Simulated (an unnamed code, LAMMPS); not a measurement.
**An extra electron or hole in a frame of amorphous polythiophene (as short chains C22S5H16) from 500 K (86 atoms)**

Aim: add and remove one electron in a frame of amorphous polythiophene (as short chains C22S5H16) from 500 K (86 atoms), with atoms held and relaxed, and read trapping energy and localisation.

Method: Kohn-Sham DFT, PBE+D4, PAW (set soft_2), plane waves, in the unnamed code.

### Step 1. The structure

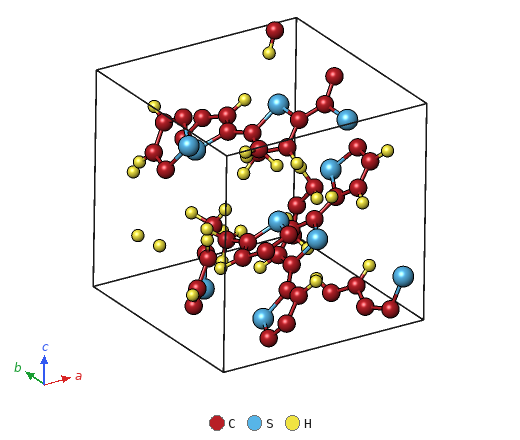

The starting structure, seen from a free direction (carbon red, sulfur blue, hydrogen yellow). Bonds to atoms that aren't drawn are left out. Some periodic images of atoms are drawn too.

The cell holds 86 atoms: 44 C, 10 S and 32 H. Cell: a = 10.824 Å, b = 10.824 Å, c = 10.824 Å, α = 90.0°, β = 90.0°, γ = 90.0°. 2 polythiophene chains of 5 units with methyl end groups placed at random, at 1.15 g/cm³; overlaps pushed apart, then 20 ps at 800 K with MMFF94 bonds, angles, torsions, charges and radii (Halgren, J. Comput. Chem. 17, 490 (1996)) in harmonic and 12-6 forms. Snapshot after 30 ps at 500 K and fixed volume.

Limits known from the start: The network of contacts between molecules at the start is that of the classical potential that made the cell, and needn't be the one that DFT or experiment would give. Sampling is at Γ alone, for a cell whose shortest periodic width is 11 Å.

### Step 2. Single point at the start

A single point comes first, to see the forces before anything moves.

The input, input.yaml:

```yaml
crystal:
  lattice:
    - [10.82419, 0.0, 0.0]
    - [0.0, 10.82419, 0.0]
    - [0.0, 0.0, 10.82419]
  atoms:
    - { symbol: C, position: [0.42981, 0.74519, 0.27983] }
    - { symbol: C, position: [0.3435, 0.66727, 0.20325] }
    - { symbol: C, position: [0.28481, 0.56091, 0.23521] }
    - { symbol: C, position: [0.20342, 0.51612, 0.13262] }
    - { symbol: C, position: [0.22558, 0.57548, 0.02441] }
    - { symbol: S, position: [0.33848, 0.67114, 0.0379] }
    - { symbol: C, position: [0.15592, 0.57023, 0.91366] }
    - { symbol: C, position: [0.13183, 0.68027, 0.85282] }
    - { symbol: C, position: [0.06265, 0.64985, 0.7422] }
    - { symbol: C, position: [0.04191, 0.52542, 0.71782] }
    - { symbol: S, position: [0.10095, 0.44286, 0.84592] }
    - { symbol: C, position: [0.96569, 0.46822, 0.61994] }
    - { symbol: C, position: [0.94507, 0.34047, 0.61085] }
    - { symbol: C, position: [0.86321, 0.30501, 0.5225] }
    - { symbol: C, position: [0.81651, 0.40278, 0.45365] }
    - { symbol: S, position: [0.88367, 0.54549, 0.50698] }
    - { symbol: C, position: [0.71809, 0.4132, 0.36976] }
    - { symbol: C, position: [0.66592, 0.5077, 0.29906] }
    - { symbol: C, position: [0.56881, 0.4583, 0.22245] }
    - { symbol: C, position: [0.55385, 0.33299, 0.23155] }
    - { symbol: S, position: [0.64208, 0.27433, 0.3505] }
    - { symbol: C, position: [0.47629, 0.24221, 0.1686] }
    - { symbol: C, position: [0.44997, 0.11898, 0.1986] }
    - { symbol: C, position: [0.35413, 0.06196, 0.11523] }
    - { symbol: C, position: [0.3162, 0.13947, 0.02641] }
    - { symbol: S, position: [0.38405, 0.28594, 0.04142] }
    - { symbol: C, position: [0.23855, 0.1172, 0.92722] }
    - { symbol: H, position: [0.46318, 0.70626, 0.3593] }
    - { symbol: H, position: [0.37261, 0.82535, 0.31938] }
    - { symbol: H, position: [0.49968, 0.78092, 0.22256] }
    - { symbol: H, position: [0.26807, 0.54413, 0.32939] }
    - { symbol: H, position: [0.13789, 0.45203, 0.14401] }
    - { symbol: H, position: [0.14223, 0.77182, 0.88782] }
    - { symbol: H, position: [0.03857, 0.72165, 0.6762] }
    - { symbol: H, position: [0.98563, 0.27076, 0.6775] }
    - { symbol: H, position: [0.82566, 0.21212, 0.49926] }
    - { symbol: H, position: [0.70254, 0.60086, 0.30088] }
    - { symbol: H, position: [0.51098, 0.5074, 0.16044] }
    - { symbol: H, position: [0.50104, 0.06555, 0.27342] }
    - { symbol: H, position: [0.31145, 0.97178, 0.12412] }
    - { symbol: H, position: [0.14586, 0.0777, 0.9514] }
    - { symbol: H, position: [0.22829, 0.19373, 0.86418] }
    - { symbol: H, position: [0.28518, 0.04917, 0.86678] }
    - { symbol: C, position: [0.99541, 0.83795, 0.28054] }
    - { symbol: C, position: [0.95766, 0.91198, 0.17719] }
    - { symbol: C, position: [0.92032, 0.88207, 0.06058] }
    - { symbol: C, position: [0.87507, 0.97348, 0.98139] }
    - { symbol: C, position: [0.88947, 0.08508, 0.04223] }
    - { symbol: S, position: [0.93737, 0.06369, 0.19032] }
    - { symbol: C, position: [0.84474, 0.20881, 0.01608] }
    - { symbol: C, position: [0.87349, 0.32219, 0.06205] }
    - { symbol: C, position: [0.81296, 0.4217, 0.00341] }
    - { symbol: C, position: [0.73794, 0.37712, 0.9106] }
    - { symbol: S, position: [0.75071, 0.22397, 0.89652] }
    - { symbol: C, position: [0.64958, 0.43787, 0.83608] }
    - { symbol: C, position: [0.56727, 0.39987, 0.74374] }
    - { symbol: C, position: [0.4894, 0.50479, 0.69548] }
    - { symbol: C, position: [0.53289, 0.61475, 0.73253] }
    - { symbol: S, position: [0.65056, 0.59756, 0.84303] }
    - { symbol: C, position: [0.48873, 0.73374, 0.7028] }
    - { symbol: C, position: [0.5562, 0.84363, 0.71637] }
    - { symbol: C, position: [0.50379, 0.9524, 0.67536] }
    - { symbol: C, position: [0.39138, 0.92367, 0.61812] }
    - { symbol: S, position: [0.35325, 0.77448, 0.63511] }
    - { symbol: C, position: [0.3257, 0.01253, 0.55275] }
    - { symbol: C, position: [0.20699, 0.00505, 0.50755] }
    - { symbol: C, position: [0.16183, 0.11197, 0.44667] }
    - { symbol: C, position: [0.24812, 0.20566, 0.46008] }
    - { symbol: S, position: [0.3717, 0.1605, 0.54328] }
    - { symbol: C, position: [0.22826, 0.33639, 0.42386] }
    - { symbol: H, position: [0.94803, 0.7454, 0.27878] }
    - { symbol: H, position: [0.10068, 0.8191, 0.28259] }
    - { symbol: H, position: [0.95846, 0.89049, 0.36194] }
    - { symbol: H, position: [0.93206, 0.78688, 0.0343] }
    - { symbol: H, position: [0.83828, 0.95894, 0.89091] }
    - { symbol: H, position: [0.94015, 0.32768, 0.13647] }
    - { symbol: H, position: [0.80278, 0.52015, 0.03217] }
    - { symbol: H, position: [0.55415, 0.30397, 0.71044] }
    - { symbol: H, position: [0.41353, 0.49582, 0.62142] }
    - { symbol: H, position: [0.6428, 0.84291, 0.7694] }
    - { symbol: H, position: [0.55284, 0.03408, 0.66342] }
    - { symbol: H, position: [0.14622, 0.92963, 0.52196] }
    - { symbol: H, position: [0.06378, 0.12947, 0.41398] }
    - { symbol: H, position: [0.21135, 0.34318, 0.32426] }
    - { symbol: H, position: [0.15602, 0.37845, 0.474] }
    - { symbol: H, position: [0.32415, 0.37489, 0.42437] }
kpoints:
  mp_grid: { grid: [1, 1, 1] }
hamiltonian:
  xc: pbe
  dispersion: d4
scf:
  occupations: { method: fermi_dirac, width: 0.05 }
output:
  forces: true
```

Command:

```sh
dft run input.yaml --threads 4 --pin off --max-ram 8192MiB --backend cpu --events-out ev --progress --plain --runs-dir out
```

Numbers of over 12 decimals in the logs are rounded to 6 here.

The log of the run:

```text
Engine: dft, x86_64-unknown-linux-gnu
Pseudopotentials: kind: paw
Pseudopotential: C, paw, valence charge 4, recommended cutoff 420 eV (normal), C.paw
Pseudopotential: S, paw, valence charge 6, recommended cutoff 420 eV (normal), S.paw
Pseudopotential: H, paw, valence charge 1, recommended cutoff 420 eV (normal), H.paw
[... 5 lines on functional and potentials left out ...]
Crystal: 86 atoms, lattice volume = 1268.196 Å³
Basis set: ecut = 420 eV, 24837 PW (Γ), exchange–correlation on 150×150×150 points (8 copies of the dense FFT grid, shifted against one another)
Bands: 220, of which v1, the nominal top of the filled ones, is band 134 counted from 1 (133 counted from 0)
Symmetry: 1 space group operations
Space group: P1 (ITA 1), of the structure as read, at distance tolerance 1.1e-4 Å
k-points: 1
[... 7 lines on functional and potentials left out ...]
Initial density: superposition of atomic densities (neutral atoms: chi_scale 0, normalization atom), corrected by the library's trained network
Initial wavefunctions: pseudopotential atomic-orbital guess
Functional: x = pbe(κ = 0.804, μ = 0.219515), c = pbe(β = 0.066725)
SCF iter   1: F=—  HF=-20567.959617 eV  |F-HF|=—  |Δ(HF+E_count)|=         —  Δρ=6.59e-3  dr2=1.17e0  ethr=1.77e-3  ⟨swp⟩=6.0  Hψ=1026  notcnv=0  defer=40
preconditioner: auto → Resta (q_TF=auto, 2.106 Å⁻¹)  ε∞=2.5  [insulator: Δε(μ)=1.708 eV  Ē_g=13.719 eV  σ=0.050 eV  W_gap=1.00  n_scr=202 (ndim 8)  ℏωp=17.1 eV  f_vac=0.264  D(μ)=0.00/eV (n_scr^D=0)  ε∞_Penn≈2.5]
SCF iter   2: F=—  HF=-20567.662095 eV  |F-HF|=—  |Δ(HF+E_count)|=   2.98e-1  Δρ=2.88e-3  dr2=9.41e-2  ethr=4.36e-4  ⟨swp⟩=2.0  Hψ=290  notcnv=0  defer=80
SCF iter   3: F=—  HF=-20567.663358 eV  |F-HF|=—  |Δ(HF+E_count)|=   1.26e-3  Δρ=1.20e-3  dr2=2.19e-2  ethr=3.51e-5  ⟨swp⟩=2.0  Hψ=216  notcnv=0  defer=15
automatic band count: iteration 3 solves 155 bands in place of 220: the levels show a gap, and the empty bands left out lie too high to hold charge; the band table lists the bands solved (type scf.n_extra_bands for more)
SCF iter   4: F=—  HF=-20567.668410 eV  |F-HF|=—  |Δ(HF+E_count)|=   5.05e-3  Δρ=4.48e-4  dr2=4.24e-3  ethr=8.16e-6  ⟨swp⟩=2.0  Hψ=249  notcnv=0  defer=15
SCF iter   5: F=—  HF=-20567.668262 eV  |F-HF|=—  |Δ(HF+E_count)|=   1.48e-4  Δρ=1.61e-4  dr2=5.51e-4  ethr=1.58e-6  ⟨swp⟩=2.0  Hψ=264  notcnv=0  defer=15
SCF iter   6: F=—  HF=-20567.668300 eV  |F-HF|=—  |Δ(HF+E_count)|=   3.82e-5  Δρ=5.88e-5  dr2=7.64e-5  ethr=2.06e-7  ⟨swp⟩=2.0  Hψ=231  notcnv=0  defer=15
SCF iter   7: F=—  HF=-20567.667075 eV  |F-HF|=—  |Δ(HF+E_count)|=   1.23e-3  Δρ=2.80e-5  dr2=1.72e-5  ethr=2.85e-8  ⟨swp⟩=2.0  Hψ=279  notcnv=0  defer=15
SCF iter   8: F=—  HF=-20567.667068 eV  |F-HF|=—  |Δ(HF+E_count)|=   6.95e-6  Δρ=7.86e-6  dr2=1.38e-6  ethr=6.41e-9  ⟨swp⟩=2.0  Hψ=242  notcnv=0  defer=15
SCF iter   9: F=—  HF=-20567.667067 eV  |F-HF|=—  |Δ(HF+E_count)|=   8.60e-7  Δρ=4.41e-6  dr2=4.61e-7  ethr=5.15e-10  ⟨swp⟩=2.0  Hψ=263  notcnv=0  defer=15
SCF iter  10: F=-20567.667067 eV  HF=-20567.667067 eV  |F-HF|=5.39e-8  |Δ(HF+E_count)|=   2.28e-7  Δρ=1.55e-6  dr2=5.68e-8  ethr=3.73e-11  ⟨swp⟩=3.0  Hψ=659  notcnv=0
SCF 1 converged in 10 iterations: F = -20567.667067 eV  dr2 = 5.68e-8
  greatest PAW one-centre occupation: 0.868 electrons in one spin orbital (limit 2), on the S atom at site 53 (counted from 0), in its partial waves of l = 0
SCF converged after 10 iterations
Free energy (F): -20567.667067 eV
Harris-Foulkes:  -20567.667067 eV  (|F-HF|=5.39e-8)
Internal energy: -20567.667066 eV  (E = F + TS)
E sigma→0 (E₀):  -20567.667066 eV
Entropy (-TS):   -0.000000 eV (-0.000 meV/atom)
Fermi energy:    1.809641 eV
--- Per-component energies (eV) ---
  E_band       = -1841.626851
  E_kinetic    = 5516.988121
  E_local      = -18748.034560  (includes V_loc(G=0)·N_el)
  E_nonlocal   = 1545.840856
  E_hartree    = 7034.459428
  E_xc         = -3366.780409
  E_vxc        = -3852.759226  (∫ρ·V_xc dr)
  E_paw        = -10393.643293  (= ΣΔE_a)
  E_vpaw       = -372.532812  (= ΣTr[D̂ρ^β])
  E_aug_tail   = -0.043288  (compensation charges beyond the density's cutoff)
  E_ewald      = -2149.665393
  E_disp       = -6.788528  (pairwise vdW)
  E_smearing   = -0.000000  (= −TS)
  E_closure    = 0.000000  (closes the sum)
  Σ components = -20567.667067   (vs F -20567.667067, Δ=0.00e0)
--- Forces (eV/Å), atoms counted from 1 ---
  atom   1  C     -3.51532329     1.87083164    -1.31445340
  atom   2  C      1.56515223    -0.77299125    -1.07949949
  atom   3  C     -2.81786139     0.49261734    -2.16656220
  atom   4  C      3.55341057     1.99642632     2.31597409
  atom   5  C     -1.85775355    -2.57834396     0.70693567
  atom   6  S      3.07573037     4.07564087     0.81714789
  atom   7  C      0.59158772     1.86395511     0.24980544
  atom   8  C     -1.94822692    -2.04629236    -2.33957816
  atom   9  C      0.72748317     0.83644180     0.01441678
  atom  10  C     -0.63647747     0.38404256     0.03012856
  atom  11  S     -0.42503948    -1.21487260    -1.13510505
  atom  12  C      1.08450952    -0.61909111     1.33954103
  atom  13  C      1.51776614    -0.42141007     2.35075734
  atom  14  C     -1.81594412    -0.62237863    -2.08965800
[...]
atom  85  H     -0.68475245     1.02087757     0.87087547
  atom  86  H     -0.84124611     0.72217115     0.64433604
  max |Σ_I F_I| component: 1.11e-4 eV/Å
```

The job ended after 9.9 s (4 threads of Intel Xeon at 2.80GHz (Skylake/Cascade Lake), shared host; peak memory 1.2 GiB).

Reading the cycles: dr2 is the Hartree energy of the density residual (eV), the measure of convergence; HF is the Harris–Foulkes estimate of the energy, which meets the free energy F at convergence.

The r.m.s. force at the start is 1.2 eV/Å.

### Step 3. Relaxation

The atoms are relaxed in the fixed cell, aiming at the force tolerance of the input.

The input, input.yaml:

```yaml
crystal:
  lattice:
    - [10.82419, 0.0, 0.0]
    - [0.0, 10.82419, 0.0]
    - [0.0, 0.0, 10.82419]
  atoms:
    [... the 86 atom lines of step 2 ...]
kpoints:
  mp_grid: { grid: [1, 1, 1] }
hamiltonian:
  xc: pbe
  dispersion: d4
scf:
  occupations: { method: fermi_dirac, width: 0.05 }
output:
  forces: true
relax:
  f_tol: 0.05
  max_steps: 120
```

The log of the run:

```text
[...]
Crystal: 86 atoms, lattice volume = 1268.196 Å³
Basis set: ecut = 420 eV, 24837 PW (Γ), exchange–correlation on 150×150×150 points (8 copies of the dense FFT grid, shifted against one another)
Bands: 220, of which v1, the nominal top of the filled ones, is band 134 counted from 1 (133 counted from 0)
Symmetry: 1 space group operations
[...]
k-points: 1
[...]
SCF iter   1: F=—  HF=-20567.959617 eV  |F-HF|=—  |Δ(HF+E_count)|=         —  Δρ=6.59e-3  dr2=1.17e0  ethr=1.77e-3  ⟨swp⟩=6.0  Hψ=1026  notcnv=0  defer=40
[...]
SCF iter   7: F=-20567.667058 eV  HF=-20567.667075 eV  |F-HF|=1.65e-5  |Δ(HF+E_count)|=   1.20e-5  Δρ=2.81e-5  dr2=1.76e-5  ethr=2.33e-8  ⟨swp⟩=4.0  Hψ=581  notcnv=0
SCF 1 converged in 7 iterations: F = -20567.667058 eV  dr2 = 1.76e-5
[...]
relax step   1: F+E_penalty+E_count = -20567.66705840 eV  Δ(F+E_penalty+E_count) = +0.000e0 eV  max|allowed force component| = 4.076e0 eV/Å  Δτ_max = 0.0000 Å  (7 SCF iters, dr2 threshold 6.25e-5 eV, accepted)
[...]
relax step   2: F+E_penalty+E_count = -20571.58118992 eV  Δ(F+E_penalty+E_count) = -3.914e0 eV  max|allowed force component| = 1.566e0 eV/Å  Δτ_max = 0.1944 Å  (6 SCF iters, dr2 threshold 1.00e-4 eV, accepted)
[...]
relax step   3: F+E_penalty+E_count = -20572.65340277 eV  Δ(F+E_penalty+E_count) = -1.072e0 eV  max|allowed force component| = 8.361e-1 eV/Å  Δτ_max = 0.1927 Å  (6 SCF iters, dr2 threshold 1.00e-4 eV, accepted)
relax step   4: F+E_penalty+E_count = -20572.91108171 eV  Δ(F+E_penalty+E_count) = -2.577e-1 eV  max|allowed force component| = 3.654e-1 eV/Å  Δτ_max = 0.1929 Å  (6 SCF iters, dr2 threshold 1.00e-4 eV, accepted)
[...]
relax step   5: F+E_penalty+E_count = -20573.02843279 eV  Δ(F+E_penalty+E_count) = -1.174e-1 eV  max|allowed force component| = 1.244e-1 eV/Å  Δτ_max = 0.1949 Å  (7 SCF iters, dr2 threshold 2.55e-5 eV, accepted)
relax step   6: F+E_penalty+E_count = -20573.09464364 eV  Δ(F+E_penalty+E_count) = -6.621e-2 eV  max|allowed force component| = 2.218e-1 eV/Å  Δτ_max = 0.1764 Å  (10 SCF iters, accepted)
relax step   7: F+E_penalty+E_count = -20573.14024249 eV  Δ(F+E_penalty+E_count) = -4.560e-2 eV  max|allowed force component| = 1.427e-1 eV/Å  Δτ_max = 0.1948 Å  (8 SCF iters, dr2 threshold 5.70e-6 eV, accepted)
relax step   8: F+E_penalty+E_count = -20573.17697009 eV  Δ(F+E_penalty+E_count) = -3.673e-2 eV  max|allowed force component| = 1.527e-1 eV/Å  Δτ_max = 0.1952 Å  (8 SCF iters, dr2 threshold 8.44e-6 eV, accepted)
relax step   9: F+E_penalty+E_count = -20573.20522662 eV  Δ(F+E_penalty+E_count) = -2.826e-2 eV  max|allowed force component| = 1.839e-1 eV/Å  Δτ_max = 0.1948 Å  (7 SCF iters, dr2 threshold 9.66e-6 eV, accepted)
relax step  10: F+E_penalty+E_count = -20573.22756515 eV  Δ(F+E_penalty+E_count) = -2.234e-2 eV  max|allowed force component| = 1.590e-1 eV/Å  Δτ_max = 0.1949 Å  (6 SCF iters, dr2 threshold 3.38e-5 eV, accepted)
relax step  11: F+E_penalty+E_count = -20573.24472270 eV  Δ(F+E_penalty+E_count) = -1.716e-2 eV  max|allowed force component| = 1.912e-1 eV/Å  Δτ_max = 0.1973 Å  (7 SCF iters, dr2 threshold 1.89e-5 eV, accepted)
relax step  12: F+E_penalty+E_count = -20573.25690967 eV  Δ(F+E_penalty+E_count) = -1.219e-2 eV  max|allowed force component| = 2.207e-1 eV/Å  Δτ_max = 0.1841 Å  (6 SCF iters, dr2 threshold 2.73e-5 eV, accepted)
relax step  13: F+E_penalty+E_count = -20573.26778299 eV  Δ(F+E_penalty+E_count) = -1.087e-2 eV  max|allowed force component| = 2.033e-1 eV/Å  Δτ_max = 0.1045 Å  (6 SCF iters, dr2 threshold 4.87e-5 eV, accepted)
relax step  14: F+E_penalty+E_count = -20573.27784240 eV  Δ(F+E_penalty+E_count) = -1.006e-2 eV  max|allowed force component| = 1.372e-1 eV/Å  Δτ_max = 0.0726 Å  (6 SCF iters, dr2 threshold 3.51e-5 eV, accepted)
relax step  15: F+E_penalty+E_count = -20573.28328644 eV  Δ(F+E_penalty+E_count) = -5.444e-3 eV  max|allowed force component| = 4.716e-2 eV/Å  Δτ_max = 0.0991 Å  (7 SCF iters, dr2 threshold 8.56e-6 eV, accepted)
relax step  16: F+E_penalty+E_count = -20573.28328703 eV  Δ(F+E_penalty+E_count) = -5.856e-7 eV  max|allowed force component| = 4.717e-2 eV/Å  Δτ_max = 0.0000 Å  (4 SCF iters, accepted)
[...]
relax step  17: F+E_penalty+E_count = -20573.28505282 eV  Δ(F+E_penalty+E_count) = -1.766e-3 eV  max|allowed force component| = 4.050e-2 eV/Å  Δτ_max = 0.0568 Å  (9 SCF iters, accepted)
SCF converged after 9 iterations
Free energy (F): -20573.285053 eV
[...]
Internal energy: -20573.285052 eV  (E = F + TS)
E sigma→0 (E₀):  -20573.285053 eV
Entropy (-TS):   -0.000001 eV (-0.000 meV/atom)
Fermi energy:    1.810384 eV
[...]
--- Forces (eV/Å), atoms counted from 1 ---
  atom   1  C     -0.00565952    -0.00116169    -0.00558118
  atom   2  C      0.00005333    -0.01356579     0.00619364
  atom   3  C     -0.00432358     0.01758054     0.00203222
  atom   4  C      0.00774718     0.00522724    -0.01860920
  atom   5  C      0.01064701     0.01954530     0.01154696
  atom   6  S     -0.02470166    -0.04050233     0.00203375
  atom   7  C      0.00353402     0.00748929     0.01153705
  atom   8  C     -0.00088654    -0.00494108    -0.00030330
  atom   9  C      0.00314342     0.00242929     0.00052266
  atom  10  C     -0.00326876     0.00517282    -0.00132227
  atom  11  S     -0.00367368    -0.00395875    -0.00360495
  atom  12  C     -0.00050190    -0.00146216     0.00510785
  atom  13  C      0.00185980    -0.00335185    -0.00257771
  atom  14  C      0.00054759     0.00120966     0.00047404
[...]
atom  85  H     -0.00602935     0.00317089     0.00532246
  atom  86  H      0.00415322     0.00346508    -0.00079127
  max |Σ_I F_I| component: 1.77e-5 eV/Å
--- Relaxed structure (17 steps of the walk, 17 accepted, 0 SCFs on fresh bases) ---
  F+E_penalty+E_count = -20573.28505282 eV   max|allowed force component| = 4.050e-2 eV/Å
  atoms:
    - { symbol: C, position: [0.434601, 0.794121, 0.254148] }
    - { symbol: C, position: [0.353670, 0.717911, 0.172308] }
    - { symbol: C, position: [0.309388, 0.600065, 0.192139] }
    - { symbol: C, position: [0.233818, 0.555260, 0.095386] }
[...]
- { symbol: H, position: [0.297271, 0.398805, 0.466597] }
```

The job ended after 93 s (4 threads; peak memory 1.2 GiB; 5.6 min of CPU time).

The relaxation converged after 17 steps, 5.62 eV below its start, with a largest force component of 0.041 eV/Å.

[end of part 1 of 4]

[Logs are printed without paths, hosts, clocks, repeated set-up lines and the standing remarks that a program may print on its own settings, such as how far it seeks lower states.]

[Hosts, paths, dates, database ids (printed as entryN), source tags and the programs' standing remarks are cut or masked in the printed files.]

[The MMFF94 radii named for the starting cell were scaled by 0.96; in molecules described by MMFF94, hydrogen bound to N, O or S took a small fixed 12-6 site in their place.]
